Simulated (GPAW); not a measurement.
# Bilayer T-MgI2: surface electronic structure, part 2 of 3

Wanted: the bands by layer, the work function or ionisation potential, and valence spectra of bilayer T-MgI2. Spin–orbit coupling is left out of the bands unless a step names it.

GPAW 26.7.0; DFT, PBEsol, PAW datasets of GPAW, plane waves, scalar-relativistic.

So far: The structure; The crystal that the slab is cut from.

## (3) Relaxing the atoms

System of this step: MgI2. The cell holds 6 atoms: 4 I and 2 Mg. Its edges and angles: a = 4.140 Å, b = 4.140 Å, c = 25.320 Å, α = 90.0°, β = 90.0°, γ = 120.0°. It derives from MgI2. How the cell was made: sheets cut from a layered crystal; 2 sheets. Regions: L1, 1 atom (1 I); L2, 1 atom (1 Mg); L3, 1 atom (1 I); rest, 3 atoms (2 I and 1 Mg). Vacuum lies along c.

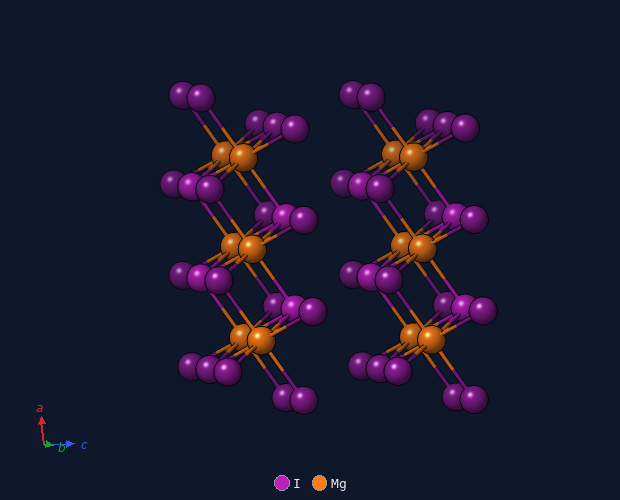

The cell of this step (iodine pink, magnesium orange). 2×1×1 cells are drawn. Some periodic images of atoms are drawn too.

Levels and vacuum steps follow bond lengths, so the atoms are relaxed first.

The input, run.py:

```python
import json
import numpy as np
from ase import Atoms
from ase.parallel import paropen
from gpaw import GPAW, PW, FermiDirac, Mixer, MixerDif, setup_paths
from ase.constraints import FixAtoms
from ase.optimize import BFGS

setup_paths.insert(0, '.')
atoms = Atoms(['I', 'Mg', 'I', 'I', 'Mg', 'I'],
              cell=[[4.14, 0.0, 0.0], [-2.07, 3.585345, 0.0], [0.0, 0.0, 25.32]],
              scaled_positions=[[0.333333, 0.666667, 0.703791], [0.0, 0.0, 0.635861], [0.666667, 0.333333, 0.56793], [0.333333, 0.666667, 0.43207], [0.0, 0.0, 0.364139], [0.666667, 0.333333, 0.296209]],
              pbc=(True, True, True))
params = dict(mode=PW(420),
              xc='PBEsol',
              kpts={'size': (6, 6, 1), 'gamma': True},
              occupations=FermiDirac(0.02),
              nbands=-8,
              maxiter=200,
              txt='gs.txt',
              mixer=Mixer(0.05, 8, 80))
atoms.calc = calc = GPAW(**params)
opt = BFGS(atoms, trajectory='relax.traj', logfile='relax.log')
done = opt.run(fmax=0.03, steps=45)
atoms.get_potential_energy()
ef = calc.get_fermi_level()
nk, ns = len(calc.get_ibz_k_points()), calc.get_number_of_spins()
out = dict(free=atoms.get_potential_energy(force_consistent=True), ef=ef, nel=calc.get_number_of_electrons(), cell=atoms.cell[:], frac=atoms.get_scaled_positions(wrap=False),
           eig=[[calc.get_eigenvalues(k, s) for k in range(nk)] for s in range(ns)], forces=atoms.get_forces(apply_constraint=False), done=bool(done))
out['v'] = calc.get_electrostatic_potential().mean(axis=(0, 1))
with paropen('out.json', 'w') as f:
    json.dump(out, f, default=lambda a: a.tolist())
```

On the command line:

```
$ gpaw-setup -f PBEsol I > setup.log
$ gpaw-setup -f PBEsol Mg > setup.log
$ OMP_NUM_THREADS=1 mpirun -n 4 gpaw python run.py > run.log
```

Numbers of over 12 decimals in the logs are rounded to 6 here.

The program printed:

```text
__  _  _
 | _ |_)|_||  |
 |__||  | ||/\| - 26.7.0

units:  Angstrom and eV
cores:  4
OpenMP: True

Versions:

Paths:

Git-hashes:

OMP_NUM_THREADS: 1

Environment variables:
  GPAW_CPUPY:          False
  GPAW_DEBUG:          False
  GPAW_MPI_BACKEND:    cgpaw
  GPAW_MPI_OPTIONS:    None
  GPAW_NO_C_EXTENSION: False
  GPAW_NO_GPU_MPI:     False
  GPAW_TRACE:          False
  GPAW_USE_GPUS:       False

Input parameters:
  mode=PW(ecut=420.0),
  kpts=MonkhorstPack(size=(6, 6, 1), gamma=True),
  maxiter=200,
  mixer=Pulay(name='pulay', nmaxold=8, beta=0.05, weight=80, sigma=0.015, g_ss=None),
  nbands=-8,
  occupations=Occupations(name='fermi-dirac', width=0.02, fixmagmom=False),
  xc=XC(name='PBEsol')

Diagonalizing LCAO Hamiltonian
Converting LCAO to pw mode

         I

       Mg

             I

         I

       Mg
             I

Atoms  # Å, Bohr magnetons
|   | symbol |         x |        y |         z |    initial magnetic moments |
|---|--------|-----------|----------|-----------|-----------------------------|
| 0 |      I | -0.000002 | 2.390231 | 17.819988 | ( 0.0000,  0.0000,  0.0000) |
| 1 |     Mg |  0.000000 | 0.000000 | 16.100001 | ( 0.0000,  0.0000,  0.0000) |
| 2 |      I |  2.070002 | 1.195114 | 14.379988 | ( 0.0000,  0.0000,  0.0000) |
| 3 |      I | -0.000002 | 2.390231 | 10.940012 | ( 0.0000,  0.0000,  0.0000) |
| 4 |     Mg |  0.000000 | 0.000000 |  9.219999 | ( 0.0000,  0.0000,  0.0000) |
| 5 |      I |  2.070002 | 1.195114 |  7.500012 | ( 0.0000,  0.0000,  0.0000) |

Unit cell  # Å
| periodic |         x |        y |         z |   lengths |     angles |
|----------|-----------|----------|-----------|-----------|------------|
|      yes |  4.140000 | 0.000000 |  0.000000 |  4.140000 |  90.000000 |
|      yes | -2.070000 | 3.585345 |  0.000000 |  4.140000 |  90.000000 |
|      yes |  0.000000 | 0.000000 | 25.320000 | 25.320000 | 120.000001 |

Number of symmetries: 2
Symmetry operations  # r_c * U_cc + t_c -> r_c
|   | kind |            matrix            |
|---|------|------------------------------|
| 0 |  E   |  1, 0, 0,  0, 1, 0,  0, 0, 1 |
| 1 |  i   | -1, 0, 0,  0,-1, 0,  0, 0,-1 |

BZ-sampling:
  Number of BZ points: 36
  Number of IBZ points: 20

  Monkhorst-Pack size: [6, 6, 1]
  Monkhorst-Pack shift: [0.083333, 0.083333, 0.0]

K-points  # in reciprocal-cell coordinates
|     |                                coordinates |     weight |
|-----|--------------------------------------------|------------|
|   0 | (  0.00000000,   0.00000000,   0.00000000) | 0.02777778 |
|   1 | (  0.00000000,   0.16666667,   0.00000000) | 0.05555556 |
|   2 | (  0.00000000,   0.33333333,   0.00000000) | 0.05555556 |
|   3 | (  0.00000000,   0.50000000,   0.00000000) | 0.02777778 |
|   4 | (  0.16666667,  -0.33333333,   0.00000000) | 0.05555556 |
|   5 | (  0.16666667,  -0.16666667,   0.00000000) | 0.05555556 |
|   6 | (  0.16666667,   0.00000000,   0.00000000) | 0.05555556 |
|   7 | (  0.16666667,   0.16666667,   0.00000000) | 0.05555556 |
|   8 | (  0.16666667,   0.33333333,   0.00000000) | 0.05555556 |
|   9 | (  0.16666667,   0.50000000,   0.00000000) | 0.05555556 |
| ... |                                            |            |
|  19 | (  0.50000000,   0.50000000,   0.00000000) | 0.02777778 |

Plane wave coefficients: 7382
Cutoff: 420.0 eV

Spin-components: 1 (collinear spins)
Bands:           32
Projectors:      30
Spin-degeneracy: 2
Datatype:        complex128

  Storage: CPU
  Wave functions: 73_984_000 bytes (18_496_000 per core)
  Projectors: 57_800_000 bytes (14_450_000 per core)

Parallelization:
  kpt:    4
  domain: 1
  band:   1

Density:
  Valence electrons: 48.0
  Components: 1
  Grid points: [ 20  20 120]
  Charge: 0.0  # |e|

Potential:
  Grid points: [ 20  20 120]

species:
  I:
    name:    Iodine
    Z:       53.0
    valence: 7
    core:    46
    charge:  0.0  # [|e|]
    compensation charges:
      type: gauss
      rc: 0.37  # [Å]
      lmax: 2
    cutoffs:
      filter: 2.06  # [Å]
      core: 2.90  # [Å]
    projectors
    | kind |    occ | energy [eV] | rcut [Å] |
    |------|--------|-------------|----------|
    |   5s |  2.000 |     -17.423 |    1.164 |
    |   5p |  5.000 |      -7.100 |    1.164 |
    |    s |        |       9.788 |    1.164 |
    |    p |        |      20.112 |    1.164 |
    |    d |        |       0.000 |    1.164 |

    Using partial waves for I as LCAO basis

  Mg:
    name:    Magnesium
    Z:       12.0
    valence: 10
    core:    2
    charge:  0.0  # [|e|]
    compensation charges:
      type: gauss
      rc: 0.33  # [Å]
      lmax: 2
    cutoffs:
      filter: 1.86  # [Å]
      core: 0.54  # [Å]
    projectors
    | kind |    occ | energy [eV] | rcut [Å] |
    |------|--------|-------------|----------|
    |   2s |  2.000 |     -79.588 |    1.090 |
    |   3s |  2.000 |      -4.679 |    1.090 |
    |   2p |  6.000 |     -46.550 |    1.085 |
    |   3p |  0.000 |      -1.306 |    1.085 |
    |    d |        |       0.000 |    1.037 |

    Using partial waves for Mg as LCAO basis

Reference energy: -784715.371796  # eV

eigensolver:
  PPCG
  Converge bands: occupied
  niter=2

density mixing:
  Pulay-Mixer
  Linear mixing parameters: 0.05
  Old densities: 8
  Fourier metric: weight=80, sigma=0.015

occupation numbers:
  Fermi-Dirac:
    width: 0.0200  # eV

poisson solver:
  ecut: 3360.0  # eV

xc functional:
  name: PBEsol with 2 nearest neighbor stencil

Initialization done in: 2.666 s

convergence criteria:
- Maximum [total energy] change in last 3 cyles: 0.0005 eV / valence electron
- Maximum integral of absolute [dens]ity change: 0.0001 electrons / valence electron
- Maximum integral of absolute [eigenst]ate change: 4e-08 eV^2 / valence electron
maximum number of iterations: 200

SCF iterations
|iter     |     time |      energy | eigst |  dens |
|---------|----------|-------------|-------|-------|
|iter:   1|       0s |  -17.096035 | -0.41 |       |
|iter:   2|       1s |  -17.056329 | -2.12 | -1.39 |
|iter:   3|       1s |  -16.882586 | -1.92 | -1.42 |
|iter:   4|       2s |  -16.872975 | -2.70 | -1.67 |
|iter:   5|       3s |  -16.872294c| -2.89 | -1.81 |
|iter:   6|       3s |  -16.871508c| -3.41 | -2.14 |
|iter:   7|       4s |  -16.871171c| -3.77 | -2.79 |
|iter:   8|       4s |  -16.871161c| -4.39 | -3.18 |
|iter:   9|       5s |  -16.871167c| -4.77 | -3.31 |
|iter:  10|       6s |  -16.871166c| -5.08 | -3.44 |
|iter:  11|       6s |  -16.871165c| -5.53 | -4.07c|
|iter:  12|       7s |  -16.871165c| -5.88 | -4.13c|
|iter:  13|       7s |  -16.871165c| -6.23 | -4.40c|
[...]
Transition (v -> c):
  (s=0, k=0, n=23, [0.00, 0.00, 0.00]) -> (s=0, k=3, n=24, [0.00, 0.50, 0.00])
Direct/indirect transitions are different
Direct gap: 3.755 eV
Transition at: (s=0, k=0, n=23, [0.00, 0.00, 0.00])

Forces  # eV/Ang
|        x |        y |        z |
|----------|----------|----------|
|  0.00001 | -0.00000 | -0.24469 |  # I    0
|  0.00000 |  0.00000 |  0.01137 |  # Mg   1
| -0.00000 |  0.00000 |  0.27048 |  # I    2
|  0.00000 | -0.00000 | -0.27048 |  # I    3
| -0.00000 | -0.00000 | -0.01137 |  # Mg   4
| -0.00001 |  0.00000 |  0.24469 |  # I    5

Force computation time: 0.092  # s

         I

       Mg
             I

         I

       Mg

             I

Atoms  # Å, Bohr magnetons
|   | symbol |         x |         y |         z |    initial magnetic moments |
|---|--------|-----------|-----------|-----------|-----------------------------|
| 0 |      I | -0.000000 |  2.390230 | 17.762128 | ( 0.0000,  0.0000,  0.0000) |
| 1 |     Mg |  0.000000 |  0.000000 | 16.102672 | ( 0.0000,  0.0000,  0.0000) |
| 2 |      I |  2.070001 |  1.195114 | 14.444054 | ( 0.0000,  0.0000,  0.0000) |
| 3 |      I | -0.000001 |  2.390231 | 10.875946 | ( 0.0000,  0.0000,  0.0000) |
| 4 |     Mg | -0.000000 | -0.000000 |  9.217328 | ( 0.0000,  0.0000,  0.0000) |
| 5 |      I |  2.070000 |  1.195115 |  7.557872 | ( 0.0000,  0.0000,  0.0000) |

Unit cell  # Å
| periodic |         x |        y |         z |   lengths |     angles |
|----------|-----------|----------|-----------|-----------|------------|
|      yes |  4.140000 | 0.000000 |  0.000000 |  4.140000 |  90.000000 |
|      yes | -2.070000 | 3.585345 |  0.000000 |  4.140000 |  90.000000 |
|      yes |  0.000000 | 0.000000 | 25.320000 | 25.320000 | 120.000001 |

Initialization done in: 0.183 s

convergence criteria:
- Maximum [total energy] change in last 3 cyles: 0.0005 eV / valence electron
- Maximum integral of absolute [dens]ity change: 0.0001 electrons / valence electron
- Maximum integral of absolute [eigenst]ate change: 4e-08 eV^2 / valence electron
maximum number of iterations: 200

SCF iterations
|iter     |     time |      energy | eigst |  dens |
|---------|----------|-------------|-------|-------|
|iter:   1|      15s |  -17.088159 | -2.04 |       |
|iter:   2|      16s |  -17.026877 | -3.06 | -1.88 |
|iter:   3|      16s |  -16.924311 | -1.94 | -1.99 |
|iter:   4|      17s |  -16.910174 | -2.95 | -2.38 |
|iter:   5|      17s |  -16.906033c| -3.94 | -2.69 |
|iter:   6|      18s |  -16.902639c| -3.62 | -2.63 |
|iter:   7|      19s |  -16.902611c| -4.93 | -2.86 |
|iter:   8|      19s |  -16.902299c| -4.58 | -2.87 |
|iter:   9|      20s |  -16.902259c| -5.94 | -3.34 |
|iter:  10|      20s |  -16.902249c| -6.53 | -3.63 |
|iter:  11|      21s |  -16.902248c| -7.36 | -3.99 |
|iter:  12|      22s |  -16.902248c| -7.53c| -4.33c|

Converged in 12 steps
SCF loop duration: 7.149 s (0.596 s/step)
Energy contributions relative to reference atoms: (reference = -784715.371796)

Energy contributions:
  Kinetic:          23.991373
  Coulomb:         -21.564344
  Zero:             -0.145617
  External:          0.000000
  Xc:              -19.183659
  Entropy:           0.000000
  Spinorbit:         0.000000
  ----------------------------
  Free energy:     -16.902248
  Extrapolated:    -16.902248

dipole moment: (0.000020, 0.000035, 0.000249)  # |e|*Ang

Fermi level: 0.435
Eigenvalues  # (at kpt = [0.000, 0.000, 0.000])
| band index |      eig [eV] | occ [0-2] |
|------------|---------------|-----------|
[...]
|        ... |               |           |
[...]
Gap: 3.609 eV
Transition (v -> c):
  (s=0, k=0, n=23, [0.00, 0.00, 0.00]) -> (s=0, k=16, n=24, [0.50, 0.00, 0.00])
Direct/indirect transitions are different
Direct gap: 3.917 eV
Transition at: (s=0, k=0, n=23, [0.00, 0.00, 0.00])

Forces  # eV/Ang
|        x |        y |        z |
|----------|----------|----------|
| -0.00000 | -0.00000 |  0.03547 |  # I    0
|  0.00000 | -0.00000 |  0.00908 |  # Mg   1
| -0.00000 |  0.00000 | -0.02034 |  # I    2
|  0.00000 | -0.00000 |  0.02034 |  # I    3
| -0.00000 |  0.00000 | -0.00908 |  # Mg   4
|  0.00000 |  0.00000 | -0.03547 |  # I    5

Force computation time: 0.095  # s

         I

       Mg
             I

         I

       Mg

             I

Atoms  # Å, Bohr magnetons
|   | symbol |         x |         y |         z |    initial magnetic moments |
|---|--------|-----------|-----------|-----------|-----------------------------|
| 0 |      I | -0.000000 |  2.390230 | 17.767426 | ( 0.0000,  0.0000,  0.0000) |
| 1 |     Mg |  0.000000 |  0.000000 | 16.102565 | ( 0.0000,  0.0000,  0.0000) |
| 2 |      I |  2.070001 |  1.195114 | 14.438441 | ( 0.0000,  0.0000,  0.0000) |
| 3 |      I | -0.000001 |  2.390231 | 10.881559 | ( 0.0000,  0.0000,  0.0000) |
| 4 |     Mg | -0.000000 | -0.000000 |  9.217435 | ( 0.0000,  0.0000,  0.0000) |
| 5 |      I |  2.070000 |  1.195115 |  7.552574 | ( 0.0000,  0.0000,  0.0000) |

Unit cell  # Å
| periodic |         x |        y |         z |   lengths |     angles |
|----------|-----------|----------|-----------|-----------|------------|
|      yes |  4.140000 | 0.000000 |  0.000000 |  4.140000 |  90.000000 |
|      yes | -2.070000 | 3.585345 |  0.000000 |  4.140000 |  90.000000 |
|      yes |  0.000000 | 0.000000 | 25.320000 | 25.320000 | 120.000001 |

Initialization done in: 0.182 s

convergence criteria:
- Maximum [total energy] change in last 3 cyles: 0.0005 eV / valence electron
- Maximum integral of absolute [dens]ity change: 0.0001 electrons / valence electron
- Maximum integral of absolute [eigenst]ate change: 4e-08 eV^2 / valence electron
maximum number of iterations: 200

SCF iterations
|iter     |     time |      energy | eigst |  dens |
|---------|----------|-------------|-------|-------|
|iter:   1|      22s |  -16.904065c| -4.13 |       |
|iter:   2|      23s |  -16.903558c| -5.22 | -2.92 |
|iter:   3|      24s |  -16.902705c| -4.09 | -3.03 |
|iter:   4|      24s |  -16.902584c| -4.72 | -3.41 |
|iter:   5|      25s |  -16.902555c| -6.31 | -3.50 |
|iter:   6|      25s |  -16.902513c| -5.24 | -3.58 |
|iter:   7|      26s |  -16.902512c| -7.02 | -3.94 |
|iter:   8|      27s |  -16.902510c| -7.16 | -3.97 |
|iter:   9|      27s |  -16.902510c| -7.79c| -4.55c|

Converged in 9 steps
SCF loop duration: 5.007 s (0.556 s/step)
Energy contributions relative to reference atoms: (reference = -784715.371796)

Energy contributions:
  Kinetic:          23.441397
  Coulomb:         -21.105166
  Zero:             -0.145182
  External:          0.000000
  Xc:              -19.093559
  Entropy:          -0.000000
  Spinorbit:         0.000000
  ----------------------------
  Free energy:     -16.902510
  Extrapolated:    -16.902510

dipole moment: (0.000093, 0.000162, 0.001142)  # |e|*Ang

Fermi level: 0.435
Eigenvalues  # (at kpt = [0.000, 0.000, 0.000])
| band index |      eig [eV] | occ [0-2] |
|------------|---------------|-----------|
[...]
|        ... |               |           |
[...]
|         24 |         2.229 |     0.000 |
|         25 |         2.716 |     0.000 |
|         26 |         3.129 |     0.000 |
|         27 |         3.169 |     0.000 |
|         28 |         4.346 |     0.000 |
|         29 |         4.502 |     0.000 |
|         30 |         5.000 |     0.000 |
|         31 |         5.385 |     0.000 |

Gap: 3.598 eV
Transition (v -> c):
  (s=0, k=0, n=23, [0.00, 0.00, 0.00]) -> (s=0, k=16, n=24, [0.50, 0.00, 0.00])
Direct/indirect transitions are different
Direct gap: 3.902 eV
Transition at: (s=0, k=0, n=23, [0.00, 0.00, 0.00])

Forces  # eV/Ang
|        x |        y |        z |
|----------|----------|----------|
|  0.00001 | -0.00000 |  0.01015 |  # I    0
|  0.00000 | -0.00000 |  0.00912 |  # Mg   1
| -0.00000 |  0.00000 |  0.00722 |  # I    2
|  0.00000 | -0.00000 | -0.00722 |  # I    3
| -0.00000 |  0.00000 | -0.00912 |  # Mg   4
| -0.00001 |  0.00000 | -0.01015 |  # I    5

Force computation time: 0.093  # s
```

Elapsed: 31 s, on 4 MPI ranks of AMD EPYC 9R45, shared host; 2.1 min of CPU time.

Step by step:

| step | energy less that of the first step (eV) | largest force (eV/Å) |
| --- | --- | --- |
| 1 | 0.0000 | 0.2925 |
| 2 | -0.0042 | 0.2705 |
| 3 | -0.0311 | 0.0355 |
| 4 | -0.0313 | 0.0102 |

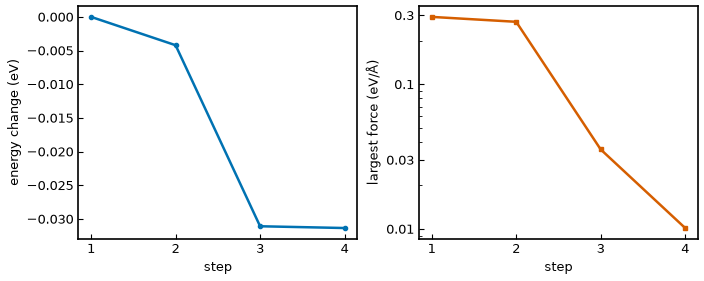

Energy and largest force along the relaxation.

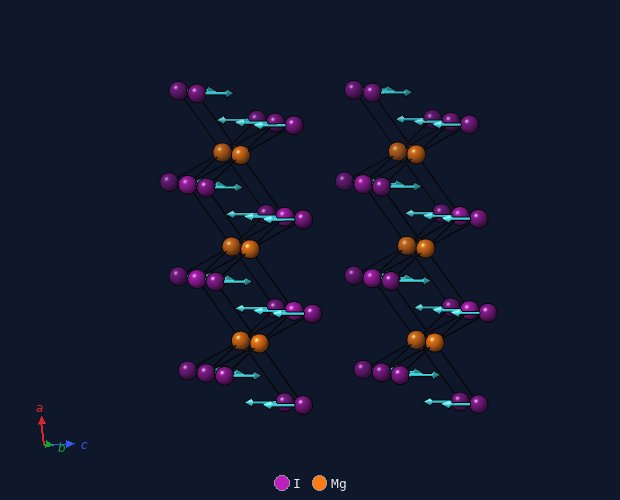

Displacements in the relaxation, exaggerated; the longest in the cell stands for 0.06 Å. 2×1×1 cells are drawn. Some periodic images of atoms are drawn too.

The atoms that moved most (Å):

| atom | dx | dy | dz | length |
| --- | --- | --- | --- | --- |
| I3 | 0.000 | 0.000 | 0.058 | 0.058 |
| I4 | 0.000 | 0.000 | -0.058 | 0.058 |
| I1 | 0.000 | 0.000 | -0.053 | 0.053 |
| I6 | 0.000 | 0.000 | 0.053 | 0.053 |

Final coordinates:

```xyz
6
Lattice="4.1400 0.0000 0.0000 -2.0700 3.5853 0.0000 0.0000 0.0000 25.3200" Properties=species:S:1:pos:R:3
I     0.0000    2.3902   17.7674
Mg    0.0000    0.0000   16.1026
I     2.0700    1.1951   14.4384
I     0.0000    2.3902   10.8816
Mg    0.0000    0.0000    9.2174
I     2.0700    1.1951    7.5526
```

This step gave:

```
free energy                                                         : -16.90 eV
Fermi energy                                                        : 0.4352 eV
gap on the k-mesh                                                   : 3.598 eV
ionisation potential, upper face                                    : 6.399 eV
upper vacuum level less the lowest empty level (Kohn–Sham affinity) : 2.801 eV
ionisation potential, lower face                                    : 6.399 eV
```

The relaxation ends 5.2 meV an atom lower, with a reported largest force of 0.010 eV/Å.

[end of part 2 of 3]

[Logs are printed without paths, hosts, clocks, repeated set-up lines and the standing remarks that a program may print on its own settings, such as how far it seeks lower states.]

[Hosts, paths, dates, database ids (printed as entryN), source tags and the programs' standing remarks are cut or masked in the printed files.]

[Maps of the electrostatic potential energy from the unnamed code leave out the sawtooth potential of an applied field or a dipole correction, so their vacuum need not be flat; work functions include it.]
